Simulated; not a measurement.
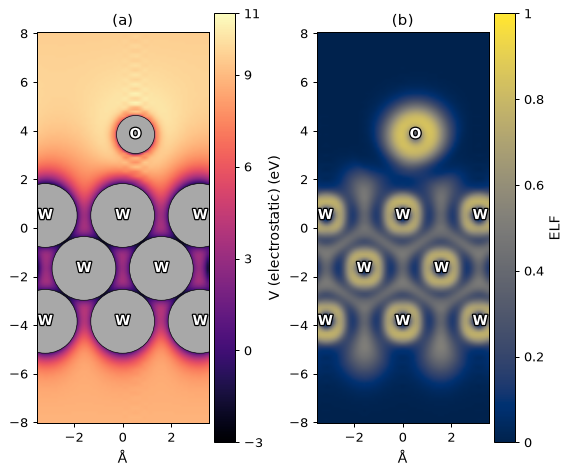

*W12O (slab). (a) electrostatic potential (local pseudopotential plus Hartree) felt by an electron; (b) ELF on the (11̄0) plane of the calculation cell, a cut from vacuum to vacuum. Grey discs cover the atomic cores in the potential map.*

Not relaxed (largest force 1.7 eV/Å).

The calculation used an electronic-structure code, DFT PBE, scalar-relativistic, plane waves, PAW.

Core electrons are frozen (PAW), and the valence fields are smoothed inside the atomic spheres.

The calculation's input:

```
crystal:
  lattice:
    - [5.5140853207, 0.0, 0.0]
    - [-1.8380284402, 5.1987294965, 0.0]
    - [0.0, 0.0, 21.3560050645]
  atoms:
    - { symbol: W, position: [0.25, 0.25, 0.1873009483] }
    - { symbol: W, position: [0.25, 0.75, 0.1873009483] }
    - { symbol: W, position: [0.75, 0.25, 0.1873009483] }
    - { symbol: W, position: [0.75, 0.75, 0.1873009483] }
    - { symbol: W, position: [0.0, 0.0, 0.2892877541] }
    - { symbol: W, position: [0.0, 0.5, 0.2892877541] }
    - { symbol: W, position: [0.5, 0.0, 0.2892877541] }
    - { symbol: W, position: [0.5, 0.5, 0.2892877541] }
    - { symbol: W, position: [0.25, 0.25, 0.3912719181] }
    - { symbol: W, position: [0.25, 0.75, 0.3912719181] }
    - { symbol: W, position: [0.75, 0.25, 0.3912719181] }
    - { symbol: W, position: [0.75, 0.75, 0.3912719181] }
    - { symbol: O, position: [0.3333333333, 0.3333333333, 0.5471999575] }
basis:
  ecutwfc: 420
kpoints:
  mp_grid: { grid: [5, 5, 1] }
hamiltonian:
  xc: pbe
scf:
  occupations: { method: gaussian, width: 0.1 }
output:
  forces: true
  eigenvalues: true
  write_density: true
  write_potential: true
  elf: true
  volumetric_format: npy
efield:
  axis: 3
  dipole_correction: true
  ramp_width: 0.04
```

Run with:

```sh
dft run input.yaml --threads 4 --pin off --max-ram 12288MiB --backend cpu --events-out ev --progress --plain --runs-dir out
```

> What do the fields say about this system?

- The section cuts through W and O sites.
- W–W (2.70 Å): the ELF is about 0.40 at the midpoint.
- W–O (3.37 Å): the ELF is about 0.15 at the midpoint: no shared electron pair shows on this line.
- The features right at W lie inside the PAW spheres, where the map follows smoothed inner orbitals and isn't to be read closely.

The PBE single point behind this (13 atoms in its input) took 18 s on 4 threads of Intel Xeon Platinum 8488C (Sapphire Rapids), with a peak memory of 1.7 GiB. The host was shared, so the time is rough. The program was a development build.
